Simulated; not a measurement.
**C3H7NO: a spread of methods and bases**

Aim: run C3H7NO under a spread of inputs, and see what each costs and gives.

The runs use an electronic-structure code, Gaussian basis; the settings change from run to run.

### 1 The relaxed structure

An earlier PBE0-D4 in a triple-zeta def2 set relaxation fixed the geometry.

12 atoms, charge 0, spin multiplicity 1.

Atoms are counted from 1 here; the program's logs count them from 0.

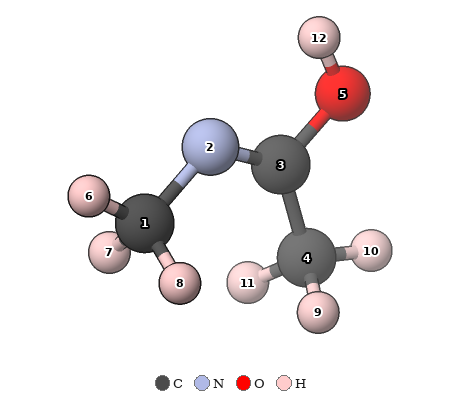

The geometry (carbon dark grey, nitrogen light blue, oxygen red, hydrogen pink); atoms are numbered from 1 in the order of the file.

### 2 revPBE/aug-pcseg-2

This run has charge -1, multiplicity 2, high accuracy.

The input, in.yaml:

```yaml
crystal:
  periodic: [false, false, false]
  atoms:
    - {symbol: C, position_ang: [-1.533977, 0.495249, 0.330046]}
    - {symbol: N, position_ang: [-0.188506, 0.944554, 0.585676]}
    - {symbol: C, position_ang: [0.774011, 0.255357, 0.150664]}
    - {symbol: C, position_ang: [0.714239, -1.018010, -0.626793]}
    - {symbol: O, position_ang: [2.036751, 0.665467, 0.383699]}
    - {symbol: H, position_ang: [-2.238443, 1.198326, 0.775131]}
    - {symbol: H, position_ang: [-1.758893, 0.435968, -0.742717]}
    - {symbol: H, position_ang: [-1.735085, -0.493389, 0.762556]}
    - {symbol: H, position_ang: [0.186556, -1.783557, -0.052674]}
    - {symbol: H, position_ang: [1.713036, -1.375572, -0.867148]}
    - {symbol: H, position_ang: [0.153320, -0.866773, -1.552254]}
    - {symbol: H, position_ang: [1.953789, 1.487381, 0.887813]}
basis:
  gaussian: {orbitals: aug-pcseg-2}
total_charge: -1
magnetization: {spin_polarized: true, initial_magnetization: 1}
hamiltonian: {xc: {name: revPBE}}
accuracy: high
```

Run with:

```console
$ dft run in.yaml --threads 4 --pin off --events-out ev --progress --plain --max-ram 10444MiB
```

Log:

```text
Functional definition: revPBE
  name "revPBE"
  cite "Zhang & Yang, Phys. Rev. Lett. 80, 890 (1998) doi:10.1103/PhysRevLett.80.890"
  cite "Perdew, Burke & Ernzerhof, Phys. Rev. Lett. 77, 3865 (1996) doi:10.1103/PhysRevLett.77.3865"
  parameter kappa = 1.245
  parameter beta = 0.06672455060314922
  exchange = pbe_x(kappa = kappa, mu = beta*pi^2/3)
  correlation = pbe_c(beta = beta)
5820 factors; integrals over basis functions are off by at most 3.4e-9 eV
mean field evaluation 1: about -6748.4248 eV, gradient 5.0e1 eV
mean field evaluation 2: about -6514.3142 eV, gradient 1.7e2 eV
mean field evaluation 4: about -6759.5812 eV, gradient 2.5e1 eV
mean field evaluation 8: about -6762.6065 eV, gradient 1.4e0 eV
mean field evaluation 16: about -6762.5954 eV, gradient 1.3e-1 eV
mean field evaluation 32: about -6762.5941 eV, gradient 5.3e-2 eV
mean field evaluation 64: about -6762.3997 eV, gradient 1.3e0 eV
mean field evaluation 96: about -6762.5152 eV, gradient 9.4e-2 eV
mean field evaluation 128: about -6762.5733 eV, gradient 3.5e-1 eV
mean field -6762.59438444 eV, -248.5207597772 hartree, gradient 2.4e-8 eV, S^2 0.750047; 10 other end points of the search recorded, 0 dependent functions left out
reference -6762.59438820 eV, -248.5207599151 hartree; 21, 20 occupied and 370, 371 virtual orbitals, 5820 factors
Total energy: -6762.59438820 eV, -248.5207599151 hartree
```

It took 4.4 min on 4 threads of Intel Xeon Platinum 8488C, shared host; peak memory 6.1 GiB.

⟨S²⟩ 0.750.

### 3 PBEsol/def2-mTZVPP

This run has atoms shaken by 0.03 Å.

The input, in.yaml:

```yaml
crystal:
  periodic: [false, false, false]
  atoms:
    - {symbol: C, position_ang: [-1.489439, 0.479466, 0.318936]}
    - {symbol: N, position_ang: [-0.259881, 0.932817, 0.597784]}
    - {symbol: C, position_ang: [0.801714, 0.180351, 0.138838]}
    - {symbol: C, position_ang: [0.668309, -1.016094, -0.659132]}
    - {symbol: O, position_ang: [2.062439, 0.638838, 0.377832]}
    - {symbol: H, position_ang: [-2.244465, 1.203257, 0.713451]}
    - {symbol: H, position_ang: [-1.779506, 0.389266, -0.757949]}
    - {symbol: H, position_ang: [-1.695028, -0.456377, 0.749554]}
    - {symbol: H, position_ang: [0.190596, -1.736855, -0.059487]}
    - {symbol: H, position_ang: [1.711351, -1.304969, -0.856067]}
    - {symbol: H, position_ang: [0.150980, -0.856539, -1.604115]}
    - {symbol: H, position_ang: [1.951869, 1.465132, 0.877904]}
basis:
  gaussian: {orbitals: def2-mTZVPP}
hamiltonian: {xc: {name: PBEsol}}
```

Same command.

Log:

```text
Functional definition: PBEsol
  name "PBEsol"
  cite "Perdew et al., Phys. Rev. Lett. 100, 136406 (2008) doi:10.1103/PhysRevLett.100.136406"
  cite "Perdew, Burke & Ernzerhof, Phys. Rev. Lett. 77, 3865 (1996) doi:10.1103/PhysRevLett.77.3865"
  parent pbesol
  exchange = pbesol_x
  correlation = pbesol_c
1263 factors; their error is unknown
mean field evaluation 1: about -6713.9374 eV, gradient 8.4e1 eV
mean field evaluation 2: about -6667.0139 eV, gradient 1.5e2 eV
mean field evaluation 4: about -6728.8708 eV, gradient 1.1e1 eV
mean field evaluation 8: about -6729.0753 eV, gradient 1.7e-1 eV
mean field evaluation 16: about -6729.0548 eV, gradient 3.4e-4 eV
mean field -6729.05482723 eV, -247.2882037834 hartree, gradient 5.8e-5 eV, S^2 0.000000; 0 other end points of the search recorded, 0 dependent functions left out
reference -6729.05486008 eV, -247.2882049908 hartree; 20, 20 occupied and 120, 120 virtual orbitals, 1263 factors
Total energy: -6729.05486008 eV, -247.2882049908 hartree
```

It took 0.7 s on 4 threads of Intel Xeon Platinum 8488C, shared host.

### 4 PBE0-DH/STO-3G

Options: atoms shaken by 0.03 Å, a grid of angular degree 47, the search for lower states set to off.

The input, in.yaml:

```yaml
crystal:
  periodic: [false, false, false]
  atoms:
    - {symbol: C, position_ang: [-1.514147, 0.470780, 0.330386]}
    - {symbol: N, position_ang: [-0.160912, 0.990320, 0.595383]}
    - {symbol: C, position_ang: [0.745820, 0.287746, 0.173577]}
    - {symbol: C, position_ang: [0.736103, -0.961080, -0.623162]}
    - {symbol: O, position_ang: [1.978565, 0.630361, 0.347713]}
    - {symbol: H, position_ang: [-2.228932, 1.184969, 0.803974]}
    - {symbol: H, position_ang: [-1.807205, 0.479158, -0.720633]}
    - {symbol: H, position_ang: [-1.792095, -0.461715, 0.736742]}
    - {symbol: H, position_ang: [0.197121, -1.793209, -0.089139]}
    - {symbol: H, position_ang: [1.718091, -1.337577, -0.906582]}
    - {symbol: H, position_ang: [0.226813, -0.885852, -1.540114]}
    - {symbol: H, position_ang: [1.932442, 1.484576, 0.878809]}
basis:
  gaussian: {orbitals: STO-3G, final_grid: {core_spheres: 20, valence_spheres: 16, degree: 47}}
hamiltonian: {xc: {name: PBE0-DH}}
scf: {lower_state_search: off}
output: {forces: true}
```

The command is unchanged.

Log, cut to the lines that bear on the results:

```text
Functional definition: PBE0-DH
  name "PBE0-DH"
  cite "Brémond & Adamo, J. Chem. Phys. 135, 024106 (2011) doi:10.1063/1.3604569"
  cite "Perdew, Burke & Ernzerhof, Phys. Rev. Lett. 77, 3865 (1996) doi:10.1103/PhysRevLett.77.3865"
[...]
454 factors; integrals over basis functions are off by at most 4.4e-5 eV
[...]
mean field -6663.91377216 eV, -244.8943141640 hartree, gradient 1.5e-6 eV, S^2 0.000000; 0 other end points of the search recorded, 0 dependent functions left out
5 core orbitals not correlated: weight in the atoms' cores, before any rotation towards them, 1.000 or more for the frozen orbitals, at most 0.000 for the correlated occupied ones
reference -6663.91378378 eV, -244.8943145910 hartree; 15, 15 occupied and 12, 12 virtual orbitals, 454 factors
second order -9.06584132 eV of doubles, -0.00000000 eV of singles
[...]
Total energy: -6665.04701395 eV, -244.9359600315 hartree
[...]
Atom 3 at     0.736103    -0.961080    -0.623162 Å, force    -0.657711    -3.825823     0.613574 eV/Å
Atom 4 at     1.978565     0.630361     0.347713 Å, force     6.354514     2.096456     1.193254 eV/Å
Atom 5 at    -2.228932     1.184969     0.803974 Å, force     0.442219    -0.343810    -0.238373 eV/Å
Atom 6 at    -1.807205     0.479158    -0.720633 Å, force     0.388235    -0.178496    -0.515440 eV/Å
Atom 7 at    -1.792095    -0.461715     0.736742 Å, force     0.275381    -2.144924     0.800349 eV/Å
Atom 8 at     0.197121    -1.793209    -0.089139 Å, force     0.704893     0.929858    -0.301648 eV/Å
Atom 9 at     1.718091    -1.337577    -0.906582 Å, force     0.433318     0.263505     0.535746 eV/Å
Atom 10 at     0.226813    -0.885852    -1.540114 Å, force    -1.280524     0.742163    -1.729879 eV/Å
Atom 11 at     1.932442     1.484576     0.878809 Å, force    -0.001636     0.119155     0.062692 eV/Å
Dipole moment:    -0.043661    -0.172554    -0.098292 e Å
Checks for a lower state left out: starts, cluster_reference, orbital_swaps, neighbouring_geometries, increment
```

Run time: 1.5 s. Hardware: 4 threads of Intel Xeon Platinum 8488C, shared host.

Largest force 7.403 eV/Å, dipole 0.98 D.

### 5 CAM-B3LYP/def2-TZVPP

Set apart from the defaults: the search for lower states set to light.

The input, in.yaml:

```yaml
crystal:
  periodic: [false, false, false]
  atoms:
    - {symbol: C, position_ang: [-1.533977, 0.495249, 0.330046]}
    - {symbol: N, position_ang: [-0.188506, 0.944554, 0.585676]}
    - {symbol: C, position_ang: [0.774011, 0.255357, 0.150664]}
    - {symbol: C, position_ang: [0.714239, -1.018010, -0.626793]}
    - {symbol: O, position_ang: [2.036751, 0.665467, 0.383699]}
    - {symbol: H, position_ang: [-2.238443, 1.198326, 0.775131]}
    - {symbol: H, position_ang: [-1.758893, 0.435968, -0.742717]}
    - {symbol: H, position_ang: [-1.735085, -0.493389, 0.762556]}
    - {symbol: H, position_ang: [0.186556, -1.783557, -0.052674]}
    - {symbol: H, position_ang: [1.713036, -1.375572, -0.867148]}
    - {symbol: H, position_ang: [0.153320, -0.866773, -1.552254]}
    - {symbol: H, position_ang: [1.953789, 1.487381, 0.887813]}
basis:
  gaussian: {orbitals: def2-TZVPP}
hamiltonian: {xc: {name: CAM-B3LYP}}
scf: {lower_state_search: light}
```

Launched as before.

Log, cut to the lines that bear on the results:

```text
Functional definition: CAM-B3LYP
  name "CAM-B3LYP"
  cite "Yanai, Tew & Handy, Chem. Phys. Lett. 393, 51 (2004) doi:10.1016/j.cplett.2004.06.011"
  cite "Iikura, Tsuneda, Yanai & Hirao, J. Chem. Phys. 115, 3540 (2001) doi:10.1063/1.1383587"
  cite "Becke, Phys. Rev. A 38, 3098 (1988) doi:10.1103/PhysRevA.38.3098"
  cite "Lee, Yang & Parr, Phys. Rev. B 37, 785 (1988) doi:10.1103/PhysRevB.37.785"
  cite "Vosko, Wilk & Nusair, Can. J. Phys. 58, 1200 (1980) doi:10.1139/p80-159"
[...]
  # Exact exchange under (alpha + beta erf(omega r))/r, Becke's under what is left of 1/r.
[...]
1259 factors; their error is unknown
333 factors; integrals over basis functions are off by at most 9.5e-6 eV
[...]
mean field -6761.72157896 eV, -248.4886847673 hartree, gradient 2.4e-5 eV, S^2 0.000000; 0 other end points of the search recorded, 0 dependent functions left out
reference -6761.72171065 eV, -248.4886896066 hartree; 20, 20 occupied and 233, 233 virtual orbitals, 1259 factors
Total energy: -6761.72171065 eV, -248.4886896066 hartree
```

It took 1.9 s on 4 threads of Intel Xeon Platinum 8488C, shared host.

### 6 PBE0-DH/def2-SVP

This run has atoms shaken by 0.03 Å, a grid of angular degree 23, high accuracy.

The input, in.yaml:

```yaml
crystal:
  periodic: [false, false, false]
  atoms:
    - {symbol: C, position_ang: [-1.529702, 0.489442, 0.345635]}
    - {symbol: N, position_ang: [-0.201811, 0.944268, 0.543400]}
    - {symbol: C, position_ang: [0.797723, 0.325535, 0.123771]}
    - {symbol: C, position_ang: [0.728730, -0.973025, -0.616063]}
    - {symbol: O, position_ang: [2.014608, 0.672691, 0.365423]}
    - {symbol: H, position_ang: [-2.262519, 1.222376, 0.773632]}
    - {symbol: H, position_ang: [-1.793934, 0.433802, -0.689785]}
    - {symbol: H, position_ang: [-1.763663, -0.493963, 0.738844]}
    - {symbol: H, position_ang: [0.206718, -1.805276, -0.073196]}
    - {symbol: H, position_ang: [1.656426, -1.337200, -0.858083]}
    - {symbol: H, position_ang: [0.180748, -0.826827, -1.531546]}
    - {symbol: H, position_ang: [1.929940, 1.435710, 0.847026]}
basis:
  gaussian: {orbitals: def2-SVP, final_grid: {core_spheres: 8, valence_spheres: 7, degree: 23}}
hamiltonian: {xc: {name: PBE0-DH}}
accuracy: high
output: {forces: true}
```

Same command.

Log, cut to the lines that bear on the results:

```text
Functional definition: PBE0-DH
  name "PBE0-DH"
  cite "Brémond & Adamo, J. Chem. Phys. 135, 024106 (2011) doi:10.1063/1.3604569"
  cite "Perdew, Burke & Ernzerhof, Phys. Rev. Lett. 77, 3865 (1996) doi:10.1103/PhysRevLett.77.3865"
[...]
2610 factors; integrals over basis functions are off by at most 3.4e-9 eV
[...]
mean field -6745.09078109 eV, -247.8775142184 hartree, gradient 3.6e-8 eV, S^2 0.000000; 0 other end points of the search recorded, 0 dependent functions left out
5 core orbitals not correlated: weight in the atoms' cores, before any rotation towards them, 1.000 or more for the frozen orbitals, at most 0.000 for the correlated occupied ones
reference -6745.09078225 eV, -247.8775142610 hartree; 15, 15 occupied and 85, 85 virtual orbitals, 2610 factors
second order -25.50616585 eV of doubles, -0.00000000 eV of singles
[...]
Atom 2 at     0.797723     0.325535     0.123771 Å, force    -2.119839    -3.105887    -0.796726 eV/Å
Atom 3 at     0.728730    -0.973025    -0.616063 Å, force    -2.446849    -0.095039     0.874628 eV/Å
Atom 4 at     2.014608     0.672691     0.365423 Å, force     2.135601    -1.641130    -1.341307 eV/Å
Atom 5 at    -2.262519     1.222376     0.773632 Å, force     0.584798    -0.591746    -0.069620 eV/Å
Atom 6 at    -1.793934     0.433802    -0.689785 Å, force    -0.183693    -0.056763    -1.258979 eV/Å
Atom 7 at    -1.763663    -0.493963     0.738844 Å, force     0.116700    -0.496235     0.498139 eV/Å
Atom 8 at     0.206718    -1.805276    -0.073196 Å, force     0.213005     0.894768    -0.098829 eV/Å
Atom 9 at     1.656426    -1.337200    -0.858083 Å, force     2.742763    -0.832257    -0.665749 eV/Å
Atom 10 at     0.180748    -0.826827    -1.531546 Å, force    -0.435649     0.045833    -0.648948 eV/Å
Atom 11 at     1.929940     1.435710     0.847026 Å, force     0.111017     3.389869     2.138055 eV/Å
Dipole moment:    -0.054563    -0.195620    -0.118082 e Å
```

Wall time 3.8 s (4 threads of Intel Xeon Platinum 8488C, shared host).

Largest force 4.009 eV/Å, dipole 1.13 D.

(Continued in part 2 of 2.)
